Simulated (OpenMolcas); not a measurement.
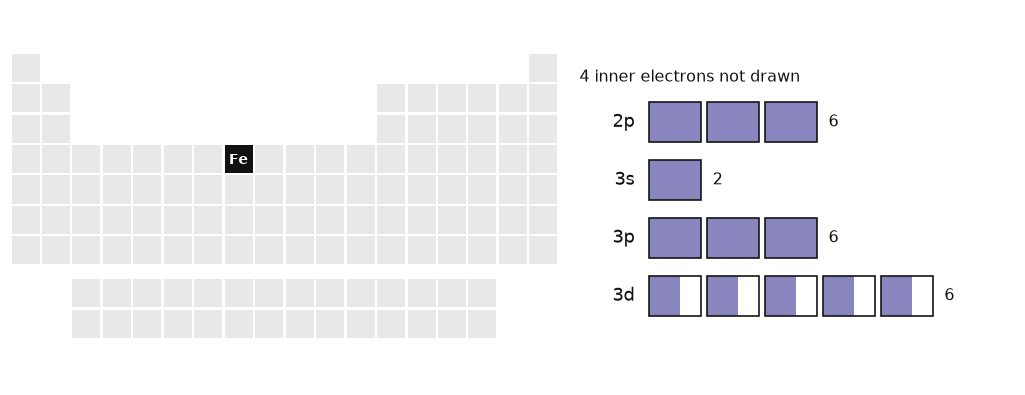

*Left, the place of iron in the periodic table; right, the outer shells of the leading configuration of the lowest level: a box for each of the 2l + 1 orbitals, shaded by the share of the shell that is filled, with the electron count at the right.*

# Run report: Fe²⁺, multiconfigurational calculation (part 1 of 2)

Fe²⁺, among 6 point charges of −2.2 e at 2.03 Å, trigonal prism (D3h), axial distortion 1.11, whose field is part of the energies. Computed at this level: state-averaged CASSCF, active space 6 electrons in the shell 3d, basis ANO-RCC-VTZP, DKH2 scalar Hamiltonian, spin-orbit coupling by RASSI with atomic mean-field integrals (OpenMolcas).

**Input**
```
&GATEWAY
Coord
1

Fe 0.0 0.0 0.0
Basis=ANO-RCC-VTZP
Group=NoSym
NoMove
AngMom=0.0 0.0 0.0
AMFI
XField
6 Angstrom 0
1.652675 0.000000 1.178798 -2.200000
-0.826338 1.431259 1.178798 -2.200000
-0.826338 -1.431259 1.178798 -2.200000
1.652675 0.000000 -1.178798 -2.200000
-0.826338 1.431259 -1.178798 -2.200000
-0.826338 -1.431259 -1.178798 -2.200000
&SEWARD
&RASSCF
FileOrb=start.orb
Symmetry=1
Spin=5
nActEl=6 0 0
Inactive=9
Ras2=5
CIRoot=5 5 1
SDav=5
CIMx=300
Iter=120 100
PrWF=0.3
OrbListing=Nothing
MaxOrb=0
SupSym
1
15 10 11 12 13 14 27 28 29 30 31 32 33 34 35 36
>>> COPY $Project.JobIph JOB001
&RASSCF
FileOrb=start.orb
Symmetry=1
Spin=3
nActEl=6 0 0
Inactive=9
Ras2=5
CIRoot=45 45 1
SDav=45
CIMx=300
Iter=120 100
PrWF=0.3
OrbListing=Nothing
MaxOrb=0
SupSym
1
15 10 11 12 13 14 27 28 29 30 31 32 33 34 35 36
>>> COPY $Project.JobIph JOB002
&RASSCF
FileOrb=start.orb
Symmetry=1
Spin=1
nActEl=6 0 0
Inactive=9
Ras2=5
CIRoot=50 50 1
SDav=50
CIMx=300
Iter=120 100
PrWF=0.3
OrbListing=Nothing
MaxOrb=0
SupSym
1
15 10 11 12 13 14 27 28 29 30 31 32 33 34 35 36
>>> COPY $Project.JobIph JOB003
&RASSI
NrOfJobIphs=3 5 45 50
1 2 3 4 5
1 2 3 4 5 6 7 8 9 10 11 12 13 14 15 16 17 18 19 20 21 22 23 24 25 26 27
28 29 30 31 32 33 34 35 36 37 38 39 40 41 42 43 44 45
1 2 3 4 5 6 7 8 9 10 11 12 13 14 15 16 17 18 19 20 21 22 23 24 25 26 27
28 29 30 31 32 33 34 35 36 37 38 39 40 41 42 43 44 45 46 47 48 49 50
IphNames
JOB001
JOB002
JOB003
EJob
SpinOrbit
DIPRint=1.0
SOCoupling=1000.0
Subsets=2
Property=9
'ANGMOM' 1 'ANGMOM' 2 'ANGMOM' 3 'MLTPL  1' 1 'MLTPL  1' 2 'MLTPL  1' 3
'AMFI' 1 'AMFI' 2 'AMFI' 3
SOProperty=3
'ANGMOM' 1 'ANGMOM' 2 'ANGMOM' 3
```

The file start.orb holds starting orbitals from an earlier step. A driver script formed the levels outside the program, from RASSI's spin-orbit matrix and the active-space energies, averaged over the components of each term or state.

Hardware: 1 thread of Arm Neoverse V2, 24 GiB of memory available, shared host.

Command:
```bash
OMP_NUM_THREADS=1 MOLCAS_MEM=1689 MOLCAS_PROJECT=a pymolcas a.inp > a.log  # once for each step of the input, in one work folder
```

**The program's output (extracts)**
```
--- SEWARD ---
Basis set label: FE.ANO-RCC...6S5P3D2F1G.

      Electronic valence basis set:
      ------------------
      Associated Effective Charge  26.000000 au
      Associated Actual Charge     26.000000 au
      Nuclear Model: Point charge

      Shell  nPrim  nBasis  Cartesian Spherical Contaminant
         s      21       6        X
         p      15       5        X
         d      10       3                 X
         f       6       2                 X
         g       4       1                 X
                  Relativistic Douglas-Kroll-Hess integrals:
                    - DKH order of Hamiltonian: 2
                    - DKH order of Properties : 0
                  Atomic mean-field integrals
--- RASSCF ---
Wave function specifications:
      -----------------------------

      Number of closed shell electrons          18
      Number of electrons in active shells       6
      Max number of holes in RAS1 space          0
      Max nr of electrons in RAS3 space          0
      Number of inactive orbitals                9
      Number of active orbitals                  5
      Number of secondary orbitals              45
      Spin quantum number                      2.0
      State symmetry                             1
Orbital specifications:
      -----------------------

      Symmetry species                           1
                                                 a
      Frozen orbitals                            0
      Inactive orbitals                          9
      Active orbitals                            5
      RAS1 orbitals                              0
      RAS2 orbitals                              5
      RAS3 orbitals                              0
      Secondary orbitals                        45
      Deleted orbitals                           0
      Number of basis functions                 59
      Number of CSFs                             5
      Number of root(s) required                 5
      Iter CI   SX   CI       RASSCF       Energy    max ROT     max BLB   max BLB  Level Ln srch  Step   QN
          iter iter root      energy       change     param      element    value   shift minimum  type update
 Nr of preliminary CI iterations:   1
      Total energies have been shifted. Add                -1000.00 au
        1   1   14    0  -277.36748768    0.00E+00  -1.28E-01*  13  30 1  1.62E-01*  0.00   0.00    SX    NO
        2   1   16    0  -277.39269326   -2.52E-02*  1.84E-01*   8  22 1  1.64E-01*  0.00   0.00    SX    NO
        3   1   14    0  -277.37919079    1.35E-02*  1.72E-01*   9  23 1 -1.57E-01*  0.00   0.00    SX    NO
        4   1   16    0  -277.39312220   -1.39E-02*  1.69E-01*   9  23 1  1.55E-01*  0.00   0.00    SX    NO
        5   1   14    0  -277.38061153    1.25E-02* -5.41E-02    9  23 1 -1.56E-01*  0.00   0.45    LS   YES
        6   1   15    0  -277.40773893   -2.71E-02* -8.33E-02   12  29 1  5.30E-02*  0.00   1.72    SX   YES
        7   1   15    0  -277.41283899   -5.10E-03*  2.17E-02    9  23 1  3.79E-02*  0.00   0.69    QN   YES
        8   1   13    0  -277.41417398   -1.33E-03* -8.07E-03   12  29 1  4.75E-03*  0.00   0.91    QN   YES
        9   1   13    0  -277.41421983   -4.59E-05* -9.43E-04   12  34 1 -1.83E-03*  0.00   0.99    QN   YES
       10   1   12    0  -277.41422254   -2.71E-06* -1.70E-04    8  22 1  1.65E-04*  0.00   0.94    QN   YES
       11   1    9    0  -277.41422260   -6.72E-08*  4.02E-05   14  36 1  4.19E-05   0.00   0.91    QN   YES
       12   1    8    0  -277.41422261   -4.78E-09  -3.86E-06    9  23 1 -1.16E-05   0.00   0.89    QN   YES
      Convergence after 12 iterations
       13   1    8    0  -277.41422261   -1.32E-10  -3.86E-06    9  23 1 -4.64E-07   0.00   0.89    QN   YES
      Natural orbitals and occupation numbers for root  1
      sym 1:   1.000000   2.000000   1.000000   1.000000   1.000000
      Natural orbitals and occupation numbers for root  2
      sym 1:   1.000000   1.000000   1.000000   1.000000   2.000000
      Natural orbitals and occupation numbers for root  3
      sym 1:   2.000000   1.000000   1.000000   1.000000   1.000000
::    RASSCF root number  1 Total energy:  -1277.42696391
::    RASSCF root number  2 Total energy:  -1277.41576192
::    RASSCF root number  3 Total energy:  -1277.41576191
::    RASSCF root number  4 Total energy:  -1277.40631268
::    RASSCF root number  5 Total energy:  -1277.40631263
--- RASSCF ---
Wave function specifications:
      -----------------------------

      Number of closed shell electrons          18
      Number of electrons in active shells       6
      Max number of holes in RAS1 space          0
      Max nr of electrons in RAS3 space          0
      Number of inactive orbitals                9
      Number of active orbitals                  5
      Number of secondary orbitals              45
      Spin quantum number                      1.0
      State symmetry                             1
Orbital specifications:
      -----------------------

      Symmetry species                           1
                                                 a
      Frozen orbitals                            0
      Inactive orbitals                          9
      Active orbitals                            5
      RAS1 orbitals                              0
      RAS2 orbitals                              5
      RAS3 orbitals                              0
      Secondary orbitals                        45
      Deleted orbitals                           0
      Number of basis functions                 59
      Number of CSFs                            45
      Number of root(s) required                45
      Iter CI   SX   CI       RASSCF       Energy    max ROT     max BLB   max BLB  Level Ln srch  Step   QN
          iter iter root      energy       change     param      element    value   shift minimum  type update
 Nr of preliminary CI iterations:   1
      Total energies have been shifted. Add                -1000.00 au
        1   1   11    0  -277.25790702    0.00E+00   2.78E-02   14  31 1 -1.79E-02*  0.00   0.00    SX    NO
        2   1   15    0  -277.25795545   -4.84E-05* -2.64E-02    9  23 1 -2.77E-02*  0.00   0.00    SX    NO
        3   1   16    0  -277.25790995    4.55E-05*  2.89E-02    9  23 1  2.79E-02*  0.00   0.00    SX    NO
        4   1   15    0  -277.25754652    3.63E-04* -3.07E-02    9  23 1 -3.21E-02*  0.00   0.00    SX    NO
        5   1   16    0  -277.25747809    6.84E-05*  2.16E-02    9  23 1  3.50E-02*  0.00   0.49    SX   YES
        6   1   14    0  -277.25869598   -1.22E-03* -5.99E-03    9  23 1 -1.12E-02*  0.00   0.73    QN   YES
        7   1   13    0  -277.25888636   -1.90E-04* -1.10E-03    7  22 1 -1.19E-03*  0.00   1.14    QN   YES
        8   1   11    0  -277.25888924   -2.89E-06* -1.02E-04   11  34 1 -7.71E-05   0.00   0.96    QN   YES
        9   1    8    0  -277.25888926   -1.39E-08* -1.53E-05    7  22 1  2.47E-05   0.00   0.88    QN   YES
       10   1    5    0  -277.25888926   -8.70E-10   2.13E-06   11  29 1  2.64E-06   0.00   1.00    QN   YES
      Convergence after 10 iterations
       11   1    5    0  -277.25888926   -7.50E-12   2.13E-06   11  29 1  2.54E-07   0.00   1.00    QN   YES
      Natural orbitals and occupation numbers for root  1
      sym 1:   1.928547   0.702687   1.333039   0.702685   1.333042
      Natural orbitals and occupation numbers for root  2
      sym 1:   1.928547   0.702687   1.333042   0.702685   1.333039
      Natural orbitals and occupation numbers for root  3
      sym 1:   1.000000   1.782845   1.108578   1.000000   1.108577
::    RASSCF root number  1 Total energy:  -1277.32498009
::    RASSCF root number  2 Total energy:  -1277.32498009
::    RASSCF root number  3 Total energy:  -1277.32145280
::    RASSCF root number  4 Total energy:  -1277.32145280
::    RASSCF root number  5 Total energy:  -1277.31644785
::    RASSCF root number  6 Total energy:  -1277.31644785
::    RASSCF root number  7 Total energy:  -1277.31606704
::    RASSCF root number  8 Total energy:  -1277.31606704
::    RASSCF root number  9 Total energy:  -1277.31068497
::    RASSCF root number 10 Total energy:  -1277.30895946
::    RASSCF root number 11 Total energy:  -1277.30591549
::    RASSCF root number 12 Total energy:  -1277.30591549
::    RASSCF root number 13 Total energy:  -1277.30177585
::    RASSCF root number 14 Total energy:  -1277.30177583
::    RASSCF root number 15 Total energy:  -1277.30082148
::    RASSCF root number 16 Total energy:  -1277.30082147
::    RASSCF root number 17 Total energy:  -1277.29366738
::    RASSCF root number 18 Total energy:  -1277.29366738
::    RASSCF root number 19 Total energy:  -1277.29332340
::    RASSCF root number 20 Total energy:  -1277.29247691
::    RASSCF root number 21 Total energy:  -1277.29247691
::    RASSCF root number 22 Total energy:  -1277.28975639
::    RASSCF root number 23 Total energy:  -1277.28975639
::    RASSCF root number 24 Total energy:  -1277.28516119
::    RASSCF root number 25 Total energy:  -1277.28516117
::    RASSCF root number 26 Total energy:  -1277.28300358
::    RASSCF root number 27 Total energy:  -1277.28300358
::    RASSCF root number 28 Total energy:  -1277.28297343
::    RASSCF root number 29 Total energy:  -1277.27847757
::    RASSCF root number 30 Total energy:  -1277.27847757
--- RASSCF ---
Wave function specifications:
      -----------------------------

      Number of closed shell electrons          18
      Number of electrons in active shells       6
      Max number of holes in RAS1 space          0
      Max nr of electrons in RAS3 space          0
      Number of inactive orbitals                9
      Number of active orbitals                  5
      Number of secondary orbitals              45
      Spin quantum number                      0.0
      State symmetry                             1
Orbital specifications:
      -----------------------

      Symmetry species                           1
                                                 a
      Frozen orbitals                            0
      Inactive orbitals                          9
      Active orbitals                            5
      RAS1 orbitals                              0
      RAS2 orbitals                              5
      RAS3 orbitals                              0
      Secondary orbitals                        45
      Deleted orbitals                           0
      Number of basis functions                 59
      Number of CSFs                            50
      Number of root(s) required                50
      Iter CI   SX   CI       RASSCF       Energy    max ROT     max BLB   max BLB  Level Ln srch  Step   QN
          iter iter root      energy       change     param      element    value   shift minimum  type update
 Nr of preliminary CI iterations:   1
      Total energies have been shifted. Add                -1000.00 au
        1   1   11    0  -277.18172627    0.00E+00   1.35E-02   13  30 1 -7.66E-03*  0.00   0.00    SX    NO
        2   1   14    0  -277.18176574   -3.95E-05* -1.24E-02    9  23 1 -1.41E-02*  0.00   0.00    SX    NO
        3   1   15    0  -277.18174021    2.55E-05*  1.33E-02    9  23 1  1.42E-02*  0.00   0.00    SX    NO
        4   1   14    0  -277.18167453    6.57E-05*  1.42E-02    9  23 1 -1.62E-02*  0.00   0.00    SX    NO
        5   1   15    0  -277.18163341    4.11E-05* -1.04E-02    9  23 1  1.76E-02*  0.00   0.48    SX   YES
        6   1   14    0  -277.18192644   -2.93E-04*  3.06E-03    9  23 1 -6.98E-03*  0.00   0.71    QN   YES
        7   1   12    0  -277.18198741   -6.10E-05* -2.80E-04    8  21 1 -2.97E-04*  0.00   1.06    QN   YES
        8   1    9    0  -277.18198759   -1.89E-07* -2.87E-05   11  34 1 -2.37E-05   0.00   0.97    QN   YES
        9   1    6    0  -277.18198760   -1.27E-09   3.41E-06    8  21 1  7.11E-06   0.00   0.87    QN   YES
      Convergence after  9 iterations
       10   1    6    0  -277.18198760   -5.98E-11   3.41E-06   11  29 1  5.13E-07   0.00   0.87    QN   YES
      Natural orbitals and occupation numbers for root  1
      sym 1:   1.455089   1.846337   1.455089   0.621742   0.621743
      Natural orbitals and occupation numbers for root  2
      sym 1:   0.999999   2.000000   1.000001   1.000000   1.000000
      Natural orbitals and occupation numbers for root  3
      sym 1:   0.999999   2.000000   1.000001   1.000000   1.000000
::    RASSCF root number  1 Total energy:  -1277.27445217
::    RASSCF root number  2 Total energy:  -1277.27324955
::    RASSCF root number  3 Total energy:  -1277.27324955
::    RASSCF root number  4 Total energy:  -1277.27143263
::    RASSCF root number  5 Total energy:  -1277.27143262
::    RASSCF root number  6 Total energy:  -1277.26935092
::    RASSCF root number  7 Total energy:  -1277.26935092
::    RASSCF root number  8 Total energy:  -1277.26408416
::    RASSCF root number  9 Total energy:  -1277.26408416
::    RASSCF root number 10 Total energy:  -1277.26252547
::    RASSCF root number 11 Total energy:  -1277.26252547
::    RASSCF root number 12 Total energy:  -1277.26001975
::    RASSCF root number 13 Total energy:  -1277.26001975
::    RASSCF root number 14 Total energy:  -1277.25648755
::    RASSCF root number 15 Total energy:  -1277.25648755
::    RASSCF root number 16 Total energy:  -1277.25245101
::    RASSCF root number 17 Total energy:  -1277.25245101
::    RASSCF root number 18 Total energy:  -1277.24939883
::    RASSCF root number 19 Total energy:  -1277.24884537
::    RASSCF root number 20 Total energy:  -1277.24884537
::    RASSCF root number 21 Total energy:  -1277.23811557
::    RASSCF root number 22 Total energy:  -1277.23811557
::    RASSCF root number 23 Total energy:  -1277.22357564
::    RASSCF root number 24 Total energy:  -1277.22175236
::    RASSCF root number 25 Total energy:  -1277.21708392
::    RASSCF root number 26 Total energy:  -1277.21708392
::    RASSCF root number 27 Total energy:  -1277.20824537
::    RASSCF root number 28 Total energy:  -1277.20824537
::    RASSCF root number 29 Total energy:  -1277.18447792
::    RASSCF root number 30 Total energy:  -1277.18433957
```

(Continued in part 2.) Outcome of the run: converged.

The OpenMolcas run behind this took 24 s of wall time on one thread of Arm Neoverse V2. The machine was shared, so the time is rough.
